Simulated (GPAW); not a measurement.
**CrCuO2: from the magnetic state to anisotropy**

Wanted: anisotropy for CrCuO2, with the cost of each step.

Program: GPAW 26.7.0. Level of theory: LDA; plane waves with GPAW's PAW setups, scalar-relativistic. Results are calculated unless marked as measured.

**1. Starting point**

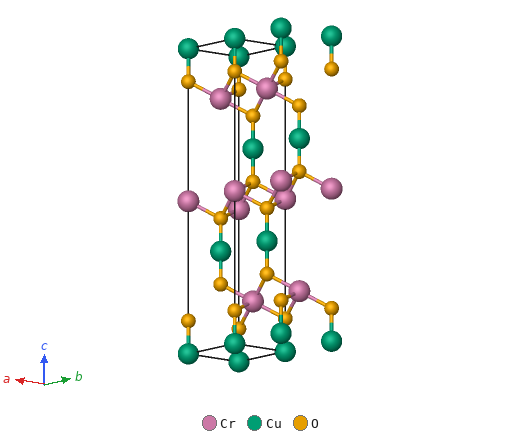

Start, viewed from a free direction; chromium pink, copper teal, oxygen orange. 1×2×1 cells are drawn. This picture shows the conventional cell, with its axes. Some periodic images of atoms are drawn too.

Structure file:

```cif
data_structure
_symmetry_space_group_name_H-M 'R-3m:H'
_symmetry_Int_Tables_number 166
_cell_length_a 2.9734
_cell_length_b 2.9734
_cell_length_c 17.1000
_cell_angle_alpha 90.000
_cell_angle_beta 90.000
_cell_angle_gamma 120.000
_cell_volume 130.93
loop_
_atom_site_label
_atom_site_type_symbol
_atom_site_symmetry_multiplicity
_atom_site_Wyckoff_symbol
_atom_site_fract_x
_atom_site_fract_y
_atom_site_fract_z
_atom_site_occupancy
Cr1 Cr 3 b 0.66667 0.33333 0.83333 1
Cu1 Cu 3 a 0.00000 0.00000 0.00000 1
O1 O 6 c 0.33333 0.66667 0.77459 1
```

**2. Self-consistent state**

All later steps read the density of this run.

Contents of order1.py:

```python
import json
import numpy as np
from ase import Atoms
from ase.parallel import paropen, parprint
from gpaw import GPAW

atoms = Atoms(['Cr', 'Cu', 'O', 'O'],
    cell=[[1.4867, 0.85834665, 5.7],
         [-1.4867, 0.85834665, 5.7],
         [0.0, -1.71669329, 5.7]],
    scaled_positions=[[0.5, 0.5, 0.5],
         [0.0, 0.0, 0.0],
         [0.10792, 0.10792, 0.10792],
         [0.89208, 0.89208, 0.89208]],
    pbc=True,
    magmoms=[3.0, 1.0, 0.0, 0.0])
atoms.calc = GPAW(mode={'name': 'pw', 'ecut': 700},
    xc='LDA',
    kpts={'size': (8, 8, 8), 'gamma': True},
    occupations={'name': 'fermi-dirac', 'width': 0.05},
    convergence={'density': 1e-05, 'energy': 1e-05},
    maxiter=200,
    symmetry={'tolerance': 1e-4},
    txt='order1.txt')
e = atoms.get_potential_energy(force_consistent=True)
res = {'free_energy': e, 'energy_sigma0': atoms.get_potential_energy(), 'fermi_energy': atoms.calc.get_fermi_level()}
res['moments'] = atoms.get_magnetic_moments().tolist()
res['total'] = atoms.get_magnetic_moment()
parprint('site moments (muB):', np.round(res['moments'], 3))
parprint(f"total moment: {res['total']:.3f} muB")
parprint(f'free energy: {e:.6f} eV')
atoms.calc.write('order1.gpw')
with paropen('results.json', 'w') as f:
    json.dump(res, f)
```

On the command line:

```console
OMP_NUM_THREADS=1 mpirun -n 8 gpaw python order1.py > order1.log
```

The program printed:

```text
UserWarning: The angles between your unit-cell vectors are 28.9, 28.9 and 28.9 degrees.  Results may be wrong!  Please Niggli-reduce your unit-cell so that the angles are closer to 90 degrees:

  from ase.build import niggli_reduce
  niggli_reduce(atoms)

UserWarning: The angles between your unit-cell vectors are 28.9, 28.9 and 28.9 degrees.  Results may be wrong!  Please Niggli-reduce your unit-cell so that the angles are closer to 90 degrees:

  from ase.build import niggli_reduce
  niggli_reduce(atoms)

UserWarning: The angles between your unit-cell vectors are 28.9, 28.9 and 28.9 degrees.  Results may be wrong!  Please Niggli-reduce your unit-cell so that the angles are closer to 90 degrees:

  from ase.build import niggli_reduce
  niggli_reduce(atoms)

UserWarning: The angles between your unit-cell vectors are 28.9, 28.9 and 28.9 degrees.  Results may be wrong!  Please Niggli-reduce your unit-cell so that the angles are closer to 90 degrees:

  from ase.build import niggli_reduce
  niggli_reduce(atoms)

UserWarning: The angles between your unit-cell vectors are 28.9, 28.9 and 28.9 degrees.  Results may be wrong!  Please Niggli-reduce your unit-cell so that the angles are closer to 90 degrees:

  from ase.build import niggli_reduce
  niggli_reduce(atoms)

UserWarning: The angles between your unit-cell vectors are 28.9, 28.9 and 28.9 degrees.  Results may be wrong!  Please Niggli-reduce your unit-cell so that the angles are closer to 90 degrees:

  from ase.build import niggli_reduce
  niggli_reduce(atoms)

UserWarning: The angles between your unit-cell vectors are 28.9, 28.9 and 28.9 degrees.  Results may be wrong!  Please Niggli-reduce your unit-cell so that the angles are closer to 90 degrees:

  from ase.build import niggli_reduce
  niggli_reduce(atoms)

UserWarning: The angles between your unit-cell vectors are 28.9, 28.9 and 28.9 degrees.  Results may be wrong!  Please Niggli-reduce your unit-cell so that the angles are closer to 90 degrees:

  from ase.build import niggli_reduce
  niggli_reduce(atoms)

site moments (muB): [ 2.708e+00  3.100e-02 -1.000e-03 -1.000e-03]
total moment: 3.000 muB
free energy: -32.519089 eV

--- order1.txt ---
Input parameters:
  mode=PW(ecut=700),
  convergence={'density': 1e-05, 'energy': 1e-05},
  kpts=MonkhorstPack(size=(8, 8, 8), gamma=True),
  maxiter=200,
  occupations=Occupations(name='fermi-dirac', width=0.05),
  symmetry=Symmetry(tolerance=0.0001),
  xc=XC(name='LDA')

Diagonalizing LCAO Hamiltonian
Converting LCAO to pw mode

       O

       Cr

       O

       Cu

Atoms  # Å, Bohr magnetons
|   | symbol |         x |        y |         z |    initial magnetic moments |
|---|--------|-----------|----------|-----------|-----------------------------|
| 0 |     Cr |  0.000000 | 0.000000 |  8.550000 | ( 0.0000,  0.0000,  3.0000) |
| 1 |     Cu |  0.000000 | 0.000000 |  0.000000 | ( 0.0000,  0.0000,  1.0000) |
| 2 |      O | -0.000000 | 0.000000 |  1.845432 | ( 0.0000,  0.0000,  0.0000) |
| 3 |      O |  0.000000 | 0.000000 | 15.254568 | ( 0.0000,  0.0000,  0.0000) |

Unit cell  # Å
| periodic |         x |         y |        z |  lengths |    angles |
|----------|-----------|-----------|----------|----------|-----------|
|      yes |  1.486700 |  0.858347 | 5.700000 | 5.952901 | 28.924700 |
|      yes | -1.486700 |  0.858347 | 5.700000 | 5.952901 | 28.924700 |
|      yes |  0.000000 | -1.716693 | 5.700000 | 5.952901 | 28.924700 |

Number of symmetries: 12

BZ-sampling:
  Number of BZ points: 512
  Number of IBZ points: 65

  Monkhorst-Pack size: [8, 8, 8]
  Monkhorst-Pack shift: [0.0625, 0.0625, 0.0625]

Plane wave coefficients: 1861
Cutoff: 700.0 eV

Spin-components: 2 (collinear spins)
Bands:           24
Projectors:      22
Spin-degeneracy: 1
Datatype:        complex128

Parallelization:
  kpt:    8
  domain: 1
  band:   1

Density:
  Valence electrons: 29.0
  Components: 2
  Grid points: [40 40 40]
  Charge: 0.0  # |e|

Potential:
  Grid points: [40 40 40]

[... setups left out ...]
Reference energy: -77533.596546  # eV

eigensolver:
  PPCG
  Converge bands: occupied
  niter=2

density mixing:
  MSR1-Mixer
  Pratt-step length: 0.05
  Maximum mixing coefficient: 0.75
  Old densities: 10
  SVD Regularization: 0.005
  Good broyden scale: 1.0
  Trust region scale: 1.0
  Backstep threshold: 4.0
  History deletion threshold: 6.0
  Fourier metric: weight=20.0, sigma=0.015

occupation numbers:
  Fermi-Dirac:
    width: 0.0500  # eV

poisson solver:
  ecut: 5600.0  # eV

xc functional:
  name: None

convergence criteria:
- Maximum integral of absolute [dens]ity change: 1e-05 electrons / valence electron
- Maximum [total energy] change in last 3 cyles: 1e-05 eV / valence electron
- Maximum integral of absolute [eigenst]ate change: 4e-08 eV^2 / valence electron
maximum number of iterations: 200

SCF iterations
|iter     |      energy | eigst |  dens |  magmom |
|---------|-------------|-------|-------|---------|
|iter:   1|       0s |  -43.134569 | +0.53 |       |  +3.9760|
|iter:   2|       3s |  -37.060251 | -0.17 | -0.32 |  +3.8761|
|iter:   3|       7s |  -33.866899 | -1.46 | -0.58 |  +3.8045|
|iter:   4|      10s |  -32.609946 | -1.34 | -0.79 |  +3.7321|
|iter:   5|      13s |  -32.515886 | -1.17 | -0.89 |  +3.6003|
|iter:   6|      17s |  -32.474944 | -2.47 | -1.01 |  +3.4985|
|iter:   7|      20s |  -32.439529 | -1.99 | -1.07 |  +3.2793|
|iter:   8|      23s |  -32.546650 | -2.22 | -1.29 |  +3.0264|
|iter:   9|      27s |  -32.564335 | -3.38 | -1.53 |  +2.9132|
|iter:  10|      30s |  -32.543042 | -2.93 | -1.73 |  +2.9014|
|iter:  11|      34s |  -32.531896 | -3.54 | -1.98 |  +2.9445|
|iter:  12|      37s |  -32.519806 | -2.73 | -2.11 |  +2.9856|
|iter:  13|      40s |  -32.519299 | -3.97 | -2.48 |  +2.9996|
|iter:  14|      44s |  -32.519110 | -4.23 | -2.88 |  +2.9946|
|iter:  15|      47s |  -32.519082c| -5.45 | -3.17 |  +2.9995|
|iter:  16|      50s |  -32.519081c| -6.05 | -3.70 |  +3.0002|
|iter:  17|      54s |  -32.519081c| -7.12 | -4.12 |  +3.0002|
|iter:  18|      57s |  -32.519081c| -7.74c| -4.45 |  +3.0000|
|iter:  19|      59s |  -32.519081c| -8.54c| -5.16c|  +3.0000|

Converged in 19 steps
Energy contributions relative to reference atoms: (reference = -77533.596546)

Energy contributions:
  Kinetic:          -1.206582
  Coulomb:          -7.904597
  Zero:              0.632563
  External:          0.000000
  Xc:              -24.040458
  Entropy:          -0.000015
  Spinorbit:         0.000000
  ----------------------------
  Free energy:     -32.519089
  Extrapolated:    -32.519081

dipole moment: (0.000000, -0.000000, -37.185689)  # |e|*Ang

Total magnetic moment: (0.000000, 0.000000, 2.999959)

Local magnetic moments
|        x |        y |         z |
|----------|----------|-----------|
| 0.000000 | 0.000000 |  2.708035 |  # Cr   0
| 0.000000 | 0.000000 |  0.030764 |  # Cu   1
| 0.000000 | 0.000000 | -0.001204 |  # O    2
| 0.000000 | 0.000000 | -0.001204 |  # O    3

Fermi level: 6.877
Eigenvalues  # (at kpt = [0.000, 0.000, 0.000])
| band index |      eig [eV] | occ [0-1] |      eig [eV] | occ [0-1] |
|------------|---------------|-----------|---------------|-----------|
|          0 |       -13.683 |     1.000 |       -13.559 |     1.000 |
|        ... |               |           |               |           |
|          7 |         3.537 |     1.000 |         3.592 |     1.000 |
|          8 |         3.537 |     1.000 |         3.592 |     1.000 |
|          9 |         4.126 |     1.000 |         4.151 |     1.000 |
|         10 |         4.126 |     1.000 |         4.152 |     1.000 |
|         11 |         4.391 |     1.000 |         4.541 |     1.000 |
|         12 |         4.391 |     1.000 |         4.541 |     1.000 |
|         13 |         5.300 |     1.000 |         7.564 |     0.000 |
|         14 |         5.308 |     1.000 |         7.914 |     0.000 |
|         15 |         5.677 |     1.000 |         7.915 |     0.000 |
|         16 |         8.488 |     0.000 |         9.310 |     0.000 |
|         17 |         9.113 |     0.000 |        10.563 |     0.000 |
|         18 |         9.113 |     0.000 |        10.563 |     0.000 |
|         19 |        12.120 |     0.000 |        12.989 |     0.000 |
|         20 |        12.787 |     0.000 |        13.184 |     0.000 |
|         21 |        14.544 |     0.000 |        15.362 |     0.000 |
|        ... |               |           |               |           |
|         23 |        14.864 |     0.000 |        16.815 |     0.000 |

Gap: 0.750 eV
Transition (v -> c):
  (s=0, k=22, n=15, [0.38, 0.00, -0.38]) -> (s=1, k=44, n=13, [0.50, 0.00, 0.00])
Direct/indirect transitions are different
Direct gap: 1.036 eV
Transition at: (s=0->1, k=44, n=15, [0.50, 0.00, 0.00])
```

Wall time 72 s (8 MPI ranks of Arm Neoverse V2, shared host); peak memory 2.8 GiB; 9.5 min of CPU time.

The program warns that the cell vectors are strongly skewed. A reduced cell would be the safer input.

Spin moment in the augmentation sphere by atom:

```csv
atom,spin moment in the augmentation sphere (μB)
Cr1,2.71
Cu2,0.03
O3,0.00
O4,0.00
```

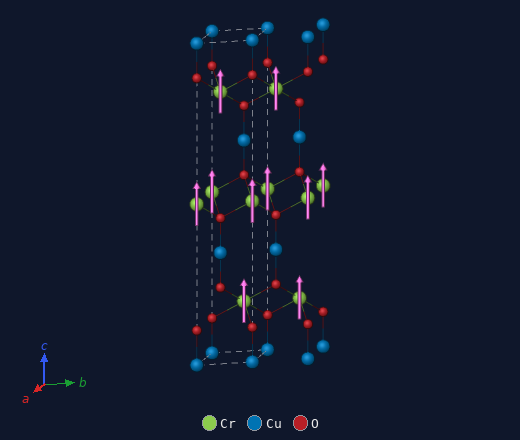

Spin moment in the augmentation sphere as arrows, the longest 2.71 μB. Up and down stand for the sign. Arrows give size and sign along the axis of quantisation, drawn up and down the page. 1×2×1 conventional cells are drawn. Some periodic images of atoms are drawn too.

Read from the output:

```yaml
magnetization: 3.000 μB
final_state: ferromagnetic
```

The moments seeded on 1 Cu atom fell under 0.15 μB.

After 19 cycles the largest moment stands at 2.71 μB.

**3. Non-self-consistent run**

The steps that follow sum over empty states, which the ground-state run does not converge; 28 states a spin are converged here at the frozen density and written with their wave functions.

It starts from the saved density of the parallel state, which is not the lowest.

Contents of nscf.py:

```python
from gpaw import GPAW

calc = GPAW('order1.gpw').fixed_density(
    kpts={'size': (8, 8, 8), 'gamma': True},
    nbands=32,
    convergence={'bands': 28, 'eigenstates': 1e-9},
    eigensolver='ppcg',
    parallel={'domain': 1},
    txt='nscf.txt')
calc.write('nscf.gpw', mode='all')
```

On the command line:

```console
OMP_NUM_THREADS=1 mpirun -n 8 gpaw python nscf.py > nscf.log
```

The program printed:

```text
UserWarning: The angles between your unit-cell vectors are 28.9, 28.9 and 28.9 degrees.  Results may be wrong!  Please Niggli-reduce your unit-cell so that the angles are closer to 90 degrees:

  from ase.build import niggli_reduce
  niggli_reduce(atoms)

UserWarning: The angles between your unit-cell vectors are 28.9, 28.9 and 28.9 degrees.  Results may be wrong!  Please Niggli-reduce your unit-cell so that the angles are closer to 90 degrees:

  from ase.build import niggli_reduce
  niggli_reduce(atoms)

UserWarning: The angles between your unit-cell vectors are 28.9, 28.9 and 28.9 degrees.  Results may be wrong!  Please Niggli-reduce your unit-cell so that the angles are closer to 90 degrees:

  from ase.build import niggli_reduce
  niggli_reduce(atoms)

UserWarning: The angles between your unit-cell vectors are 28.9, 28.9 and 28.9 degrees.  Results may be wrong!  Please Niggli-reduce your unit-cell so that the angles are closer to 90 degrees:

  from ase.build import niggli_reduce
  niggli_reduce(atoms)

UserWarning: The angles between your unit-cell vectors are 28.9, 28.9 and 28.9 degrees.  Results may be wrong!  Please Niggli-reduce your unit-cell so that the angles are closer to 90 degrees:

  from ase.build import niggli_reduce
  niggli_reduce(atoms)

UserWarning: The angles between your unit-cell vectors are 28.9, 28.9 and 28.9 degrees.  Results may be wrong!  Please Niggli-reduce your unit-cell so that the angles are closer to 90 degrees:

  from ase.build import niggli_reduce
  niggli_reduce(atoms)

UserWarning: The angles between your unit-cell vectors are 28.9, 28.9 and 28.9 degrees.  Results may be wrong!  Please Niggli-reduce your unit-cell so that the angles are closer to 90 degrees:

  from ase.build import niggli_reduce
  niggli_reduce(atoms)

UserWarning: The angles between your unit-cell vectors are 28.9, 28.9 and 28.9 degrees.  Results may be wrong!  Please Niggli-reduce your unit-cell so that the angles are closer to 90 degrees:

  from ase.build import niggli_reduce
  niggli_reduce(atoms)

--- nscf.txt ---
Input parameters:
  mode=PW(ecut=700),
  convergence={'bands': 28, 'eigenstates': 1e-09},
  eigensolver=PPCG(niter=2, min_niter=1, max_buffer_mem=209715200, blocksize=None, rr_modulo=5, include_cg=True, promote_inner_dtype=False, tolerances=None),
  gpts=array([40, 40, 40]),
  kpts=MonkhorstPack(size=(8, 8, 8), gamma=True),
  maxiter=200,
  nbands=32,
  occupations=Occupations(name='fermi-dirac', width=0.05),
  parallel={'domain': 1},
  symmetry=Symmetry(tolerance=0.0001),
  xc=XC(name='LDA')
```

Elapsed: 63 s, on 8 MPI ranks; peak memory 3 GiB.

**4. Magnetocrystalline anisotropy**

Spin–orbit coupling is added in the basis of the saved states for each direction of the moments. The change in the band energy is the anisotropy energy, with no new self-consistent run.

Contents of anisotropy.py:

```python
import json
import numpy as np
from ase.parallel import paropen, parprint
from gpaw import GPAW
from gpaw.spinorbit import soc_eigenstates

calc = GPAW('nscf.gpw')
angles = [[0.0, 180.0], [90.0, 0.0], [90.0, 30.0], [15.0, 0.0], [30.0, 0.0], [45.0, 0.0], [60.0, 0.0], [75.0, 0.0]]  # theta, phi in degrees
res = {'rows': []}
for scale in [1.0]:
    e0 = None
    for theta, phi in angles:
        soc = soc_eigenstates(calc, n2=28, scale=scale, theta=theta, phi=phi)
        e = soc.calculate_band_energy()
        e0 = e if e0 is None else e0
        orbital = soc.get_orbital_magnetic_moments()
        res['rows'].append([scale, theta, phi, 1000 * (e - e0), orbital.tolist()])
        parprint(f'scale {scale} theta {theta:6.1f} phi {phi:6.1f}  dE = {1000 * (e - e0):9.4f} meV  |L| =', np.round(np.linalg.norm(orbital, axis=1), 4))
with paropen('results.json', 'w') as f:
    json.dump(res, f)
```

On the command line:

```console
OMP_NUM_THREADS=1 mpirun -n 8 gpaw python anisotropy.py > anisotropy.log
```

The program printed:

```text
UserWarning: The angles between your unit-cell vectors are 28.9, 28.9 and 28.9 degrees.  Results may be wrong!  Please Niggli-reduce your unit-cell so that the angles are closer to 90 degrees:

  from ase.build import niggli_reduce
  niggli_reduce(atoms)

UserWarning: The angles between your unit-cell vectors are 28.9, 28.9 and 28.9 degrees.  Results may be wrong!  Please Niggli-reduce your unit-cell so that the angles are closer to 90 degrees:

  from ase.build import niggli_reduce
  niggli_reduce(atoms)

UserWarning: The angles between your unit-cell vectors are 28.9, 28.9 and 28.9 degrees.  Results may be wrong!  Please Niggli-reduce your unit-cell so that the angles are closer to 90 degrees:

  from ase.build import niggli_reduce
  niggli_reduce(atoms)

UserWarning: The angles between your unit-cell vectors are 28.9, 28.9 and 28.9 degrees.  Results may be wrong!  Please Niggli-reduce your unit-cell so that the angles are closer to 90 degrees:

  from ase.build import niggli_reduce
  niggli_reduce(atoms)

UserWarning: The angles between your unit-cell vectors are 28.9, 28.9 and 28.9 degrees.  Results may be wrong!  Please Niggli-reduce your unit-cell so that the angles are closer to 90 degrees:

  from ase.build import niggli_reduce
  niggli_reduce(atoms)

UserWarning: The angles between your unit-cell vectors are 28.9, 28.9 and 28.9 degrees.  Results may be wrong!  Please Niggli-reduce your unit-cell so that the angles are closer to 90 degrees:

  from ase.build import niggli_reduce
  niggli_reduce(atoms)

UserWarning: The angles between your unit-cell vectors are 28.9, 28.9 and 28.9 degrees.  Results may be wrong!  Please Niggli-reduce your unit-cell so that the angles are closer to 90 degrees:

  from ase.build import niggli_reduce
  niggli_reduce(atoms)

UserWarning: The angles between your unit-cell vectors are 28.9, 28.9 and 28.9 degrees.  Results may be wrong!  Please Niggli-reduce your unit-cell so that the angles are closer to 90 degrees:

  from ase.build import niggli_reduce
  niggli_reduce(atoms)

scale 1.0 theta    0.0 phi  180.0  dE =    0.0000 meV  |L| = [0.0228 0.0006 0.0022 0.0022]
scale 1.0 theta   90.0 phi    0.0  dE =    0.0261 meV  |L| = [0.0266 0.001  0.0014 0.0014]
scale 1.0 theta   90.0 phi   30.0  dE =    0.0261 meV  |L| = [0.0266 0.001  0.0014 0.0014]
scale 1.0 theta   15.0 phi    0.0  dE =    0.0018 meV  |L| = [0.0231 0.0006 0.0021 0.0021]
scale 1.0 theta   30.0 phi    0.0  dE =    0.0065 meV  |L| = [0.0238 0.0007 0.002  0.002 ]
scale 1.0 theta   45.0 phi    0.0  dE =    0.0131 meV  |L| = [0.0247 0.0008 0.0018 0.0018]
scale 1.0 theta   60.0 phi    0.0  dE =    0.0196 meV  |L| = [0.0257 0.0009 0.0016 0.0016]
scale 1.0 theta   75.0 phi    0.0  dE =    0.0243 meV  |L| = [0.0263 0.001  0.0015 0.0015]
```

Run time: 4.8 s. Hardware: 8 MPI ranks; peak memory 1.8 GiB; 37 s of CPU time.

Directions, in the order of the table (indices of the conventional cell): [001]; [100]; [210]; 0.17 of the way from [001] to [100]; 0.33 of the way from [001] to [100]; 0.50 of the way from [001] to [100]; 0.67 of the way from [001] to [100]; 0.83 of the way from [001] to [100].

Theta from the Cartesian z axis, phi from x; spin up lies along the direction. Anisotropy, by row:

```csv
spin-orbit scale,theta (degrees),phi (degrees),band energy less the first direction's (meV a cell),orbital moment of atom 1 along the direction (μB),sum of orbital moments along the direction (μB a cell)
1,0,180,0,-0.02281,-0.01784
1,90,0,0.02608,-0.02657,-0.02475
1,90,30,0.02608,-0.02657,-0.02475
1,15,0,0.001755,-0.02306,-0.0183
1,30,0,0.006547,-0.02374,-0.01956
1,45,0,0.01308,-0.02468,-0.02129
1,60,0,0.01959,-0.02562,-0.02302
1,75,0,0.02434,-0.02631,-0.02429
```

**5. Summary of results**

| Quantity | Value |
| --- | --- |
| state | ferromagnetic |
| largest site moment | 2.71 μB |
| spread of the directions' energies | 0.0261 meV a cell |
| easiest direction tried | [001] |

What this shows: About the ferromagnetic state the directions differ by 0.0261 meV a cell, with [001] easiest. Another order that was tried lies lower, so this state is not the ground state and its excitations are those of a higher state. The anisotropy comes from the force theorem at a frozen potential; it needs a check on a finer mesh, and shape anisotropy is not in it.

[Logs and program files are shortened in this print: banners, set-up blocks, solver, clock and traceback lines can be left out without a mark of their own.]

[Logs are printed without paths, hosts, clocks, repeated set-up lines and the standing remarks that a program may print on its own settings, such as how far it seeks lower states.]

[Hosts, paths, dates, database ids (printed as entryN), source tags and the programs' standing remarks are cut or masked in the printed files.]

[Where a cell is said to come from a database of computed structures, the database is the Materials Project.]
